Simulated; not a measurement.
# Direct or indirect: BeS (F-43m)

```cif
data_structure
_symmetry_space_group_name_H-M 'F-43m'
_symmetry_Int_Tables_number 216
_cell_length_a 4.8500
_cell_length_b 4.8500
_cell_length_c 4.8500
_cell_angle_alpha 90.000
_cell_angle_beta 90.000
_cell_angle_gamma 90.000
_cell_volume 114.08
loop_
_atom_site_label
_atom_site_type_symbol
_atom_site_symmetry_multiplicity
_atom_site_Wyckoff_symbol
_atom_site_fract_x
_atom_site_fract_y
_atom_site_fract_z
_atom_site_occupancy
S1 S 4 c 0.25000 0.25000 0.25000 1
Be1 Be 4 a 0.00000 0.00000 0.00000 1
```

Method: PBE, independent particles, without spin-orbit coupling, line width 0.15 eV (Gaussian). The band structure gives a fundamental gap of 3.11 eV. The spectrum of vertical transitions near the edge:

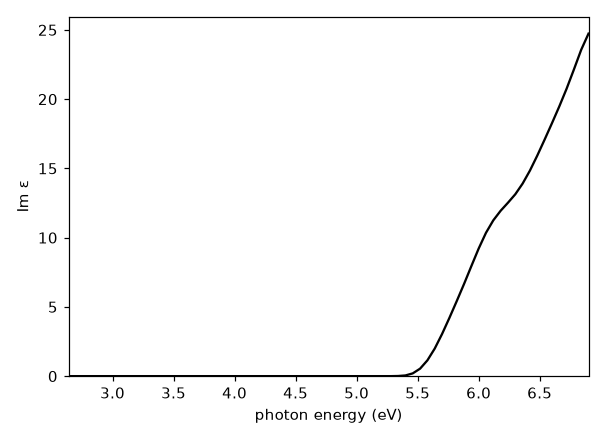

Q: Is the gap direct or indirect, and about where do vertical transitions set in?

A: Indirect, by the band path, whose least direct gap is 5.65 eV. The curves fit this: they stay near zero above 3.11 eV and rise only from about 5.7 eV, though a forbidden direct transition would look alike. Lines are broadened by 0.15 eV, which spreads the edge, and phonons, which would give weak absorption from the fundamental gap up, are left out.

What the underlying runs cost (PBE, BeS, 2 atoms, k-mesh 8×8×8, cutoff 420 eV), all on 2 threads of Arm Neoverse V1, shared host:

| run | dense mesh | wall time |
| --- | --- | --- |
| SCF and bands | – | 1.2 s |
| SCF and optical response | 11×11×11 | 9.3 s |

[Logs are printed without paths, hosts, clocks, repeated set-up lines and the standing remarks that a program may print on its own settings, such as how far it seeks lower states.]
